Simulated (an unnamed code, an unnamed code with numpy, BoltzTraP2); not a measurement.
# Band extrema and thermoelectric coefficients of NaHF2, part 3 of 4

Wanted: the gap, valleys, effective masses and constant-relaxation-time transport of NaHF2.

unnamed code; DFT PBEsol, scalar-relativistic, plane waves, PAW.

So far, gap (eV): step 8 (curvature at the band edges) 6.90.

## 9. Boltzmann transport at constant relaxation time

The bands are interpolated by star functions and summed on a fine mesh. With rigid bands and one relaxation time τ, the Seebeck coefficient is free of τ and the conductivities scale with it.

This step: DFT PBEsol, scalar-relativistic, plane waves, PAW (unnamed code with numpy post-processing).

This step gave:

| Item | Value |
| --- | --- |
| hole density-of-states mass at 300 K | 12.1 m_e, all valleys |
| electron density-of-states mass at 300 K | 0.627 m_e, all valleys; rough where light |
| gap used | 6.902 eV |

Rigid bands, constant relaxation time; rows that the mesh does not resolve are left out; y agrees with x. Transport, by row, the first 40 of 48 rows:

```
T (K)  doping (cm^-3, + holes)  mu - E_VBM (eV)  S x (uV/K)  S z (uV/K)  sigma/tau x (1/(Ω m s))  sigma/tau z (1/(Ω m s))  kappa_e/tau x (W/(m K s))  kappa_e/tau z (W/(m K s))  S² sigma/tau x (W/(m K² s))  S² sigma/tau z (W/(m K² s))  R_H, B along z (cm³/C)  Lorenz number (1e-8 V²/K²)  conductivity mass (m_e)  minority/majority carriers  mean S with tau ~ 1/DOS (uV/K)
  300                 -1.00e21            7.454       -19.3       -19.2                  4.05e19                  4.01e19                    2.94e14                    2.92e14                      1.52e10                      1.47e10                -0.00624                        2.42                    0.698                   6.20e-126                           -10.4
  300                 -3.00e20            7.155       -43.1       -42.1                  1.27e19                  1.30e19                    9.03e13                    9.17e13                      2.36e10                      2.31e10                 -0.0208                        2.36                    0.659                   2.20e-120                           -27.8
  300                 -1.00e20            7.022       -82.5       -83.2                  4.35e18                  4.45e18                    2.91e13                    2.97e13                      2.96e10                      3.08e10                 -0.0624                        2.23                    0.643                   1.10e-117                           -56.2
  300                 -3.00e19            6.947        -154      -154.7                  1.34e18                  1.36e18                    8.07e12                    8.24e12                      3.18e10                      3.26e10                  -0.208                        2.01                    0.628                   7.00e-116                          -117.8
  300                 -1.00e19            6.904      -237.7      -238.1                  4.50e17                  4.56e17                    2.56e12                    2.62e12                      2.54e10                      2.58e10                  -0.624                         1.9                    0.624                   1.10e-114                          -196.5
  300                 -3.00e18            6.868      -337.4      -337.6                  1.35e17                  1.37e17                    7.50e11                    7.67e11                      1.54e10                      1.56e10                   -2.08                        1.86                    0.623                   1.50e-113                            -294
  300                 -1.00e18            6.838        -431      -431.1                  4.50e16                  4.57e16                    2.48e11                    2.54e11                       8.36e9                       8.49e9                   -6.24                        1.84                    0.623                   1.40e-112                          -386.8
  300                 -1.00e17            6.778      -628.9        -629                  4.50e15                  4.57e15                    2.47e10                    2.53e10                       1.78e9                       1.81e9                   -62.4                        1.84                    0.623                   1.50e-110                          -584.3
  300                  1.00e17           0.2394        1011        1039                  3.32e14                  5.92e14                     1.77e9                     4.29e9                       3.40e8                       6.39e8                      80                        2.08                     6.73                   1.50e-110                           952.5
  300                  1.00e18           0.1798       812.8       840.6                  3.32e15                  5.92e15                    1.77e10                    4.29e10                       2.19e9                       4.18e9                       8                        2.08                     6.73                   1.50e-112                           754.1
  300                  3.00e18           0.1514       718.2       745.9                  9.96e15                  1.78e16                    5.31e10                    1.29e11                       5.14e9                       9.88e9                    2.67                        2.08                     6.73                   1.60e-113                           659.5
  300                  1.00e19           0.1203       614.5       642.3                  3.32e16                  5.92e16                    1.77e11                    4.29e11                      1.25e10                      2.44e10                     0.8                        2.08                     6.73                   1.50e-114                           555.8
  300                  3.00e19           0.0917         520       547.9                  9.95e16                  1.78e17                    5.31e11                    1.29e12                      2.69e10                      5.33e10                   0.266                        2.08                     6.74                   1.60e-115                           461.4
  300                  1.00e20             0.06       416.9       445.1                  3.31e17                  5.92e17                    1.77e12                    4.30e12                      5.75e10                      1.17e11                  0.0799                        2.09                     6.74                   1.40e-116                           358.5
  300                  3.00e20           0.0301       324.2       353.2                  9.86e17                  1.78e18                    5.31e12                    1.29e13                      1.04e11                      2.21e11                  0.0266                         2.1                     6.77                   1.50e-117                           266.3
  300                  1.00e21          -0.0062       226.9       258.5                  3.20e18                  5.93e18                    1.76e13                    4.35e13                      1.65e11                      3.96e11                 0.00789                        2.13                     6.85                   1.10e-118                           170.5
  600                 -1.00e21             7.45       -38.7       -38.1                  4.04e19                  4.00e19                    5.74e14                    5.68e14                      6.03e10                      5.80e10                -0.00624                        2.37                      0.7                    9.80e-63                           -21.6
  600                 -3.00e20            7.148       -82.5         -81                  1.27e19                  1.29e19                    1.69e14                    1.70e14                      8.65e10                      8.46e10                 -0.0208                        2.21                    0.662                    1.10e-59                           -55.6
  600                 -1.00e20            7.005      -145.7      -145.4                  4.31e18                  4.41e18                    5.32e13                    5.36e13                      9.16e10                      9.32e10                 -0.0624                        2.05                    0.649                    5.40e-58                          -108.7
  600                 -3.00e19            6.909      -234.8        -235                  1.31e18                  1.34e18                    1.52e13                    1.54e13                      7.23e10                      7.39e10                  -0.208                        1.93                     0.64                    1.20e-56                          -191.8
  600                 -1.00e19            6.842      -324.9      -325.2                  4.39e17                  4.48e17                    4.97e12                    5.04e12                      4.64e10                      4.73e10                  -0.624                        1.88                    0.637                    1.30e-55                          -279.8
  600                 -3.00e18            6.776        -427      -427.3                  1.32e17                  1.34e17                    1.48e12                    1.50e12                      2.41e10                      2.46e10                   -2.08                        1.87                    0.636                    1.50e-54                          -381.1
  600                 -1.00e18            6.718      -521.2      -521.5                  4.40e16                  4.48e16                    4.92e11                    4.99e11                      1.20e10                      1.22e10                   -6.24                        1.86                    0.636                    1.40e-53                            -475
  600                 -1.00e17            6.599      -719.5      -719.8                  4.40e15                  4.48e15                    4.92e10                    4.98e10                       2.28e9                       2.32e9                   -62.4                        1.86                    0.636                    1.40e-51                          -673.1
  600                  1.00e17           0.5444        1102        1147                  2.46e14                  5.98e14                     1.90e9                     6.05e9                       2.99e8                       7.87e8                      82                        1.51                     7.76                    1.40e-51                            1059
  600                  1.00e18           0.4254       904.1       948.3                  2.46e15                  5.98e15                    1.90e10                    6.05e10                       2.01e9                       5.38e9                     8.2                        1.51                     7.76                    1.40e-53                           860.2
  600                  3.00e18           0.3685       809.4       853.6                  7.37e15                  1.80e16                    5.70e10                    1.81e11                       4.83e9                      1.31e10                    2.73                        1.51                     7.76                    1.60e-54                           765.6
  600                  1.00e19           0.3063       705.7       749.9                  2.46e16                  5.98e16                    1.90e11                    6.05e11                      1.22e10                      3.36e10                    0.82                        1.51                     7.76                    1.40e-55                           661.9
  600                  3.00e19           0.2494         611       655.2                  7.36e16                  1.80e17                    5.69e11                    1.81e12                      2.75e10                      7.70e10                   0.273                        1.51                     7.76                    1.50e-56                           567.3
  600                  1.00e20           0.1869       507.5       551.6                  2.45e17                  5.98e17                    1.89e12                    6.04e12                      6.31e10                      1.82e11                   0.082                        1.51                     7.77                    1.40e-57                           463.9
  600                  3.00e20           0.1293       413.3       457.4                  7.31e17                  1.80e18                    5.66e12                    1.81e13                      1.25e11                      3.76e11                  0.0273                         1.5                     7.79                    1.50e-58                           370.3
  600                  1.00e21           0.0644       311.2       355.2                  2.39e18                  5.99e18                    1.86e13                    5.97e13                      2.32e11                      7.55e11                 0.00816                         1.5                     7.85                    1.30e-59                           270.1
  900                 -1.00e21            7.444       -57.7       -56.5                  4.02e19                  3.97e19                    8.32e14                    8.20e14                      1.34e11                      1.27e11                -0.00625                         2.3                    0.704                    1.60e-41                           -33.5
  900                 -3.00e20            7.133        -116      -114.2                  1.26e19                  1.28e19                    2.38e14                    2.39e14                      1.70e11                      1.66e11                 -0.0208                        2.09                    0.667                    2.90e-39                           -81.8
  900                 -1.00e20            6.975      -190.8      -189.6                  4.28e18                  4.35e18                    7.58e13                    7.59e13                      1.56e11                      1.56e11                 -0.0624                        1.96                    0.655                    6.80e-38                            -149
  900                 -3.00e19            6.854      -286.1      -285.3                  1.29e18                  1.32e18                    2.21e13                    2.22e13                      1.06e11                      1.07e11                  -0.208                        1.89                     0.65                    1.10e-36                          -240.4
  900                 -1.00e19             6.76      -378.2      -377.5                  4.32e17                  4.40e17                    7.30e12                    7.32e12                      6.18e10                      6.27e10                  -0.624                        1.87                    0.648                    1.10e-35                          -331.2
  900                 -3.00e18            6.664        -481      -480.4                  1.30e17                  1.32e17                    2.18e12                    2.19e12                      3.00e10                      3.05e10                   -2.08                        1.86                    0.647                    1.20e-34                          -433.6
  900                 -1.00e18            6.578      -575.4      -574.8                  4.33e16                  4.41e16                    7.27e11                    7.29e11                      1.43e10                      1.46e10                   -6.24                        1.86                    0.647                    1.10e-33                          -527.8
  900                 -1.00e17            6.399      -773.7      -773.1                  4.33e15                  4.41e15                    7.26e10                    7.28e10                       2.59e9                       2.63e9                   -62.4                        1.85                    0.647                    1.10e-31                          -726.1
```

Mean of the diagonal. Seebeck coefficient against p-type doping:

```
p-type doping (cm^-3)  300 K (μV/K)  600 K (μV/K)  900 K (μV/K)
               1.0e17          1020          1117          1159
               1.0e18           822           919           960
               3.0e18           727           824           866
               1.0e19           624           720           762
               3.0e19           529           626           667
               1.0e20           426           522           564
               3.0e20           334           428           469
               1.0e21           238           326           366
```

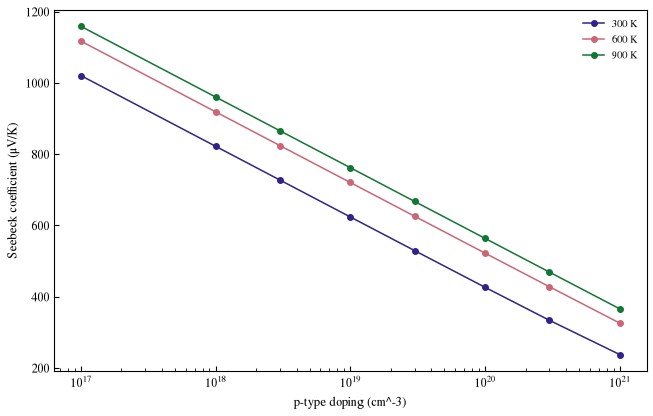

Seebeck coefficient against p-type doping.

The density of states has structure finer than the step of the table below, so its rows give means over 0.5 eV, whole bins alone (the curve runs from -1.5 to 8.38 eV). Peaks (eV: height): -1.34: 6.95, -0.74: 10.3, -0.22: 15.5.

Table of density of states by energy, zero at the valence-band maximum; means over each step:

```
energy (eV)  density of states (states/eV/cell)
       -1.0                                5.53
       -0.5                                8.06
        0.0                                4.18
        0.5                                   0
        1.0                                   0
        1.5                                   0
        2.0                                   0
        2.5                                   0
        3.0                                   0
        3.5                                   0
        4.0                                   0
        4.5                                   0
        5.0                                   0
        5.5                                   0
        6.0                                   0
        6.5                                   0
        7.0                              0.0464
        7.5                               0.145
        8.0                               0.224
```

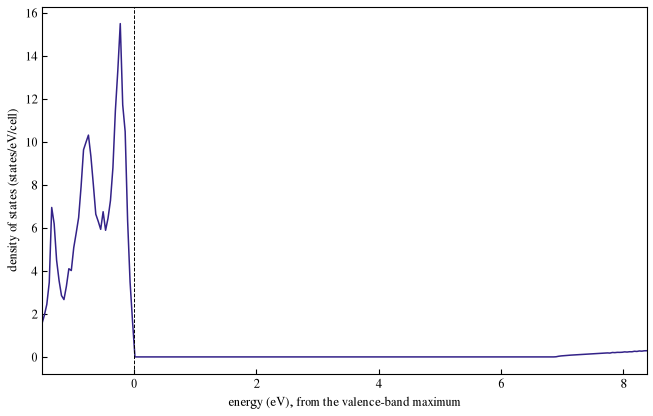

Density of states, plotted against energy.

Settings: bands on 18×18×18 points, 3255 star functions (5 a point), sums on 112×112×112; no shift of the gap.

The thermal density-of-states mass of electrons, 0.63 mₑ, agrees with 0.62 mₑ from the curvature and the valley count.

Wall times in the study that this comes from, which may hold more runs than are used here (unnamed code, PBEsol, NaHF2, 4 atoms, cutoff 420 eV), all on 2 threads of Arm Neoverse N1, shared host:

| run | k-mesh | dense mesh | runs | wall time |
| --- | --- | --- | --- | --- |
| SCF | 6×6×6 | – | 1 | 1.8 s |
| cell relaxation | 9×9×9 | – | 2 | 11 to 18 s each |
| SCF, dense-mesh levels and bands, from a saved state | 9×9×9 | 18×18×18 | 1 | 16 s |
| SCF and states at listed k-points, from a saved state | 9×9×9 | – | 3 | 2.9 to 5.9 s each |

[end of part 3 of 4]

[Launcher and loader lines and one remark on files are left out of these logs.]

[Logs are printed without paths, hosts, clocks, repeated set-up lines and the standing remarks that a program may print on its own settings, such as how far it seeks lower states.]

[Hosts, paths, dates, database ids (printed as entryN), source tags and the programs' standing remarks are cut or masked in the printed files.]
